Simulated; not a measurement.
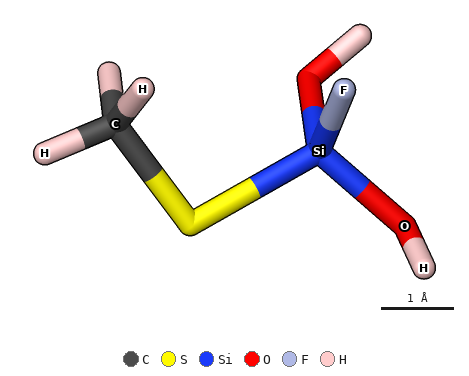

The starting structure (stick view, seen at a tilt). Bond lengths as drawn: C–H 1.09 Å, C–S 1.82 Å, F–Si 1.60 Å, H–O 0.96 Å, O–Si 1.62 to 1.63 Å and S–Si 2.10 Å.

## Molecular dynamics, with input and output: CH5FO2SSi (part 1 of 2)

System: CH5FO2SSi, SMILES CS[Si](O)(O)F.
Method: RKS BLYP-d4/def2-SVP.

The geometry comes from this level: PBE0-D4/def2-TZVP.

The input
```yaml
crystal:
  periodic: [false, false, false]
  atoms:
    - {symbol: C, position_ang: [-0.956362, -0.173530, 1.744709]}
    - {symbol: S, position_ang: [0.774513, -0.379553, 1.220227]}
    - {symbol: Si, position_ang: [0.572045, 0.111759, -0.807563]}
    - {symbol: O, position_ang: [2.028376, 0.183386, -1.525361]}
    - {symbol: O, position_ang: [-0.354255, -0.985529, -1.562056]}
    - {symbol: F, position_ang: [-0.139533, 1.537318, -0.939738]}
    - {symbol: H, position_ang: [-0.980950, -0.383238, 2.813144]}
    - {symbol: H, position_ang: [-1.601186, -0.880718, 1.225689]}
    - {symbol: H, position_ang: [-1.295968, 0.846246, 1.571767]}
    - {symbol: H, position_ang: [2.631629, 0.875978, -1.251260]}
    - {symbol: H, position_ang: [-0.612908, -0.809119, -2.468758]}
basis:
  gaussian: {orbitals: def2-SVP}
hamiltonian: {xc: {name: BLYP}, dispersion: d4}
md: {timestep: 0.5 fs, n_steps: 50, ensemble: nvt_nose_hoover, temperature: 300, initial_velocities: maxwell_boltzmann, seed: 42}
```

Run on 4 threads of Arm Neoverse V2, 23 GiB of memory available, shared host.

Launched with:
```bash
dft run in.yaml --threads 4 --pin off --events-out ev --progress --plain --max-ram 10444MiB
```

Output
```
Functional definition: BLYP
  name "BLYP"
  cite "Becke, Phys. Rev. A 38, 3098 (1988) doi:10.1103/PhysRevA.38.3098"
  cite "Lee, Yang & Parr, Phys. Rev. B 37, 785 (1988) doi:10.1103/PhysRevB.37.785"
  parameter beta = 0.0042
  parameter a = 0.04918
  parameter b = 0.132
  parameter c = 0.2533
  parameter d = 0.349
  exchange = b88_x(beta = beta)
  correlation = lyp_c(a = a, b = b, c = c, d = d)
1283 factors; their error is unknown
mean field evaluation 1: about -26616.9550 eV, gradient 9.5e1 eV
mean field evaluation 2: about -26574.0352 eV, gradient 1.7e2 eV
mean field evaluation 4: about -26633.1156 eV, gradient 1.1e1 eV
mean field evaluation 8: about -26633.3477 eV, gradient 2.3e-1 eV
mean field evaluation 16: about -26633.2725 eV, gradient 7.5e-4 eV
mean field -26633.27247358 eV, -978.7547107236 hartree, gradient 5.7e-5 eV, S^2 0.000000; 0 other end points of the search recorded, 0 dependent functions left out
the calculation of the forces begins
reference -26633.27279232 eV, -978.7547224371 hartree; 33, 33 occupied and 84, 84 virtual orbitals, 1283 factors
md step     0: t =     0.00 fs  T =   300.0 K  F+E_penalty+E_count = -26633.89831688 eV  E_kin = 0.349002 eV  conserved = -26633.54931488 eV  (28 SCF iters)
these checks for a lower state are left out or cut short: starts, cluster_reference, orbital_swaps, neighbouring_geometries, increment
1283 factors; their error is unknown
mean field -26633.28576973 eV, -978.7551993481 hartree, gradient 1.1e-5 eV, S^2 0.000000; 0 other end points of the search recorded, 0 dependent functions left out
the calculation of the forces begins
reference -26633.28608957 eV, -978.7552111019 hartree; 33, 33 occupied and 84, 84 virtual orbitals, 1283 factors
md step     1: t =     0.50 fs  T =   311.0 K  F+E_penalty+E_count = -26633.91135793 eV  E_kin = 0.361757 eV  conserved = -26633.54960038 eV  (29 SCF iters, 3 dispersion substeps)
[... from here on the SCF iterations and repeated set-up lines of each step are left out, up to the last step ...]
md step     2: t =     1.00 fs  T =   303.9 K  F+E_penalty+E_count = -26633.90282816 eV  E_kin = 0.353544 eV  conserved = -26633.54928387 eV  (29 SCF iters, 3 dispersion substeps)
md step     3: t =     1.50 fs  T =   282.5 K  F+E_penalty+E_count = -26633.87720753 eV  E_kin = 0.328606 eV  conserved = -26633.54860019 eV  (29 SCF iters, 3 dispersion substeps)
md step     4: t =     2.00 fs  T =   255.3 K  F+E_penalty+E_count = -26633.84487308 eV  E_kin = 0.297008 eV  conserved = -26633.54786440 eV  (30 SCF iters, 3 dispersion substeps)
md step     5: t =     2.50 fs  T =   232.0 K  F+E_penalty+E_count = -26633.81725908 eV  E_kin = 0.269937 eV  conserved = -26633.54732311 eV  (31 SCF iters, 3 dispersion substeps)
md step     6: t =     3.00 fs  T =   219.9 K  F+E_penalty+E_count = -26633.80290199 eV  E_kin = 0.255802 eV  conserved = -26633.54710615 eV  (30 SCF iters, 3 dispersion substeps)
md step     7: t =     3.50 fs  T =   221.8 K  F+E_penalty+E_count = -26633.80524480 eV  E_kin = 0.258017 eV  conserved = -26633.54724296 eV  (30 SCF iters, 3 dispersion substeps)
md step     8: t =     4.00 fs  T =   235.9 K  F+E_penalty+E_count = -26633.82208509 eV  E_kin = 0.274425 eV  conserved = -26633.54768661 eV  (31 SCF iters, 3 dispersion substeps)
md step     9: t =     4.50 fs  T =   256.2 K  F+E_penalty+E_count = -26633.84635241 eV  E_kin = 0.298078 eV  conserved = -26633.54831745 eV  (30 SCF iters, 3 dispersion substeps)
md step    10: t =     5.00 fs  T =   274.4 K  F+E_penalty+E_count = -26633.86812995 eV  E_kin = 0.319257 eV  conserved = -26633.54893515 eV  (29 SCF iters, 3 dispersion substeps)
md step    11: t =     5.50 fs  T =   282.6 K  F+E_penalty+E_count = -26633.87793295 eV  E_kin = 0.328735 eV  conserved = -26633.54928254 eV  (29 SCF iters, 3 dispersion substeps)
md step    12: t =     6.00 fs  T =   276.5 K  F+E_penalty+E_count = -26633.87072438 eV  E_kin = 0.321680 eV  conserved = -26633.54915135 eV  (30 SCF iters, 3 dispersion substeps)
md step    13: t =     6.50 fs  T =   258.4 K  F+E_penalty+E_count = -26633.84897471 eV  E_kin = 0.300557 eV  conserved = -26633.54854833 eV  (30 SCF iters, 3 dispersion substeps)
md step    14: t =     7.00 fs  T =   236.1 K  F+E_penalty+E_count = -26633.82231243 eV  E_kin = 0.274683 eV  conserved = -26633.54778411 eV  (30 SCF iters, 3 dispersion substeps)
md step    15: t =     7.50 fs  T =   219.7 K  F+E_penalty+E_count = -26633.80268056 eV  E_kin = 0.255551 eV  conserved = -26633.54730895 eV  (30 SCF iters, 3 dispersion substeps)
md step    16: t =     8.00 fs  T =   215.2 K  F+E_penalty+E_count = -26633.79756154 eV  E_kin = 0.250394 eV  conserved = -26633.54737282 eV  (30 SCF iters, 3 dispersion substeps)
md step    17: t =     8.50 fs  T =   222.3 K  F+E_penalty+E_count = -26633.80618771 eV  E_kin = 0.258570 eV  conserved = -26633.54785345 eV  (30 SCF iters, 3 dispersion substeps)
md step    18: t =     9.00 fs  T =   234.7 K  F+E_penalty+E_count = -26633.82123611 eV  E_kin = 0.273087 eV  conserved = -26633.54842058 eV  (30 SCF iters, 3 dispersion substeps)
md step    19: t =     9.50 fs  T =   245.2 K  F+E_penalty+E_count = -26633.83377352 eV  E_kin = 0.285287 eV  conserved = -26633.54879856 eV  (30 SCF iters, 3 dispersion substeps)
md step    20: t =    10.00 fs  T =   248.5 K  F+E_penalty+E_count = -26633.83760890 eV  E_kin = 0.289089 eV  conserved = -26633.54887534 eV  (30 SCF iters, 3 dispersion substeps)
md step    21: t =    10.50 fs  T =   243.2 K  F+E_penalty+E_count = -26633.83121978 eV  E_kin = 0.282949 eV  conserved = -26633.54867278 eV  (30 SCF iters, 3 dispersion substeps)
md step    22: t =    11.00 fs  T =   231.8 K  F+E_penalty+E_count = -26633.81751097 eV  E_kin = 0.269666 eV  conserved = -26633.54829445 eV  (30 SCF iters, 3 dispersion substeps)
md step    23: t =    11.50 fs  T =   219.0 K  F+E_penalty+E_count = -26633.80217604 eV  E_kin = 0.254780 eV  conserved = -26633.54789376 eV  (30 SCF iters, 3 dispersion substeps)
md step    24: t =    12.00 fs  T =   209.9 K  F+E_penalty+E_count = -26633.79126194 eV  E_kin = 0.244174 eV  conserved = -26633.54763389 eV  (30 SCF iters, 3 dispersion substeps)
md step    25: t =    12.50 fs  T =   207.7 K  F+E_penalty+E_count = -26633.78860905 eV  E_kin = 0.241573 eV  conserved = -26633.54763400 eV  (30 SCF iters, 3 dispersion substeps)
md step    26: t =    13.00 fs  T =   212.1 K  F+E_penalty+E_count = -26633.79404244 eV  E_kin = 0.246785 eV  conserved = -26633.54791056 eV  (30 SCF iters, 3 dispersion substeps)
md step    27: t =    13.50 fs  T =   219.7 K  F+E_penalty+E_count = -26633.80319632 eV  E_kin = 0.255565 eV  conserved = -26633.54834566 eV  (30 SCF iters, 3 dispersion substeps)
md step    28: t =    14.00 fs  T =   224.8 K  F+E_penalty+E_count = -26633.80941041 eV  E_kin = 0.261478 eV  conserved = -26633.54871207 eV  (31 SCF iters, 3 dispersion substeps)
md step    29: t =    14.50 fs  T =   222.9 K  F+E_penalty+E_count = -26633.80725101 eV  E_kin = 0.259331 eV  conserved = -26633.54877029 eV  (31 SCF iters, 3 dispersion substeps)
md step    30: t =    15.00 fs  T =   213.7 K  F+E_penalty+E_count = -26633.79608863 eV  E_kin = 0.248584 eV  conserved = -26633.54842623 eV  (31 SCF iters, 3 dispersion substeps)
md step    31: t =    15.50 fs  T =   201.6 K  F+E_penalty+E_count = -26633.78135870 eV  E_kin = 0.234496 eV  conserved = -26633.54785512 eV  (31 SCF iters, 3 dispersion substeps)
md step    32: t =    16.00 fs  T =   193.8 K  F+E_penalty+E_count = -26633.77178320 eV  E_kin = 0.225405 eV  conserved = -26633.54744327 eV  (31 SCF iters, 3 dispersion substeps)
md step    33: t =    16.50 fs  T =   195.3 K  F+E_penalty+E_count = -26633.77358157 eV  E_kin = 0.227210 eV  conserved = -26633.54751105 eV  (30 SCF iters, 3 dispersion substeps)
md step    34: t =    17.00 fs  T =   205.4 K  F+E_penalty+E_count = -26633.78576157 eV  E_kin = 0.238941 eV  conserved = -26633.54804060 eV  (30 SCF iters, 3 dispersion substeps)
md step    35: t =    17.50 fs  T =   217.5 K  F+E_penalty+E_count = -26633.80039414 eV  E_kin = 0.253019 eV  conserved = -26633.54868514 eV  (30 SCF iters, 3 dispersion substeps)
md step    36: t =    18.00 fs  T =   223.6 K  F+E_penalty+E_count = -26633.80774676 eV  E_kin = 0.260111 eV  conserved = -26633.54904277 eV  (30 SCF iters, 3 dispersion substeps)
md step    37: t =    18.50 fs  T =   219.1 K  F+E_penalty+E_count = -26633.80232300 eV  E_kin = 0.254904 eV  conserved = -26633.54892727 eV  (30 SCF iters, 3 dispersion substeps)
md step    38: t =    19.00 fs  T =   205.4 K  F+E_penalty+E_count = -26633.78577151 eV  E_kin = 0.238937 eV  conserved = -26633.54844250 eV  (31 SCF iters, 3 dispersion substeps)
md step    39: t =    19.50 fs  T =   188.5 K  F+E_penalty+E_count = -26633.76543541 eV  E_kin = 0.219270 eV  conserved = -26633.54787034 eV  (31 SCF iters, 3 dispersion substeps)
md step    40: t =    20.00 fs  T =   175.7 K  F+E_penalty+E_count = -26633.75012313 eV  E_kin = 0.204431 eV  conserved = -26633.54749030 eV  (31 SCF iters, 3 dispersion substeps)
md step    41: t =    20.50 fs  T =   172.1 K  F+E_penalty+E_count = -26633.74581612 eV  E_kin = 0.200267 eV  conserved = -26633.54744065 eV  (31 SCF iters, 3 dispersion substeps)
md step    42: t =    21.00 fs  T =   178.6 K  F+E_penalty+E_count = -26633.75344110 eV  E_kin = 0.207744 eV  conserved = -26633.54768751 eV  (31 SCF iters, 3 dispersion substeps)
md step    43: t =    21.50 fs  T =   191.9 K  F+E_penalty+E_count = -26633.76924847 eV  E_kin = 0.223256 eV  conserved = -26633.54809135 eV  (31 SCF iters, 3 dispersion substeps)
md step    44: t =    22.00 fs  T =   206.8 K  F+E_penalty+E_count = -26633.78687999 eV  E_kin = 0.240600 eV  conserved = -26633.54849930 eV  (31 SCF iters, 3 dispersion substeps)
md step    45: t =    22.50 fs  T =   217.8 K  F+E_penalty+E_count = -26633.79977518 eV  E_kin = 0.253334 eV  conserved = -26633.54879405 eV  (31 SCF iters, 3 dispersion substeps)
md step    46: t =    23.00 fs  T =   220.7 K  F+E_penalty+E_count = -26633.80313116 eV  E_kin = 0.256735 eV  conserved = -26633.54889007 eV  (31 SCF iters, 3 dispersion substeps)
md step    47: t =    23.50 fs  T =   214.3 K  F+E_penalty+E_count = -26633.79535417 eV  E_kin = 0.249264 eV  conserved = -26633.54872721 eV  (31 SCF iters, 3 dispersion substeps)
md step    48: t =    24.00 fs  T =   200.7 K  F+E_penalty+E_count = -26633.77899008 eV  E_kin = 0.233456 eV  conserved = -26633.54831159 eV  (31 SCF iters, 3 dispersion substeps)
md step    49: t =    24.50 fs  T =   185.4 K  F+E_penalty+E_count = -26633.76049933 eV  E_kin = 0.215629 eV  conserved = -26633.54778289 eV  (31 SCF iters, 3 dispersion substeps)
these checks for a lower state are left out or cut short: starts, cluster_reference, orbital_swaps, neighbouring_geometries, increment
1283 factors; their error is unknown
mean field -26633.13837430 eV, -978.7497826661 hartree, gradient 1.1e-5 eV, S^2 0.000000; 0 other end points of the search recorded, 0 dependent functions left out
the calculation of the forces begins
reference -26633.13869439 eV, -978.7497944290 hartree; 33, 33 occupied and 84, 84 virtual orbitals, 1283 factors
1283 factors; their error is unknown
mean field evaluation 416: about -26632.6908 eV, gradient 1.7e1 eV
mean field -26633.13837430 eV, -978.7497826661 hartree, gradient 1.1e-5 eV, S^2 0.000000; 1 other end points of the search recorded, 0 dependent functions left out
the calculation of the forces begins
reference -26633.13869439 eV, -978.7497944290 hartree; 33, 33 occupied and 84, 84 virtual orbitals, 1283 factors
md step    50: t =    25.00 fs  T =   175.0 K  F+E_penalty+E_count = -26633.74798957 eV  E_kin = 0.203630 eV  conserved = -26633.54740140 eV  (31 SCF iters, 3 dispersion substeps)
```

Time and hardware: the run behind this (11 atoms in its input) took 61 s (wall time) on 4 threads of Arm Neoverse V2. The machine was shared, so the time is rough. The program was a development build.
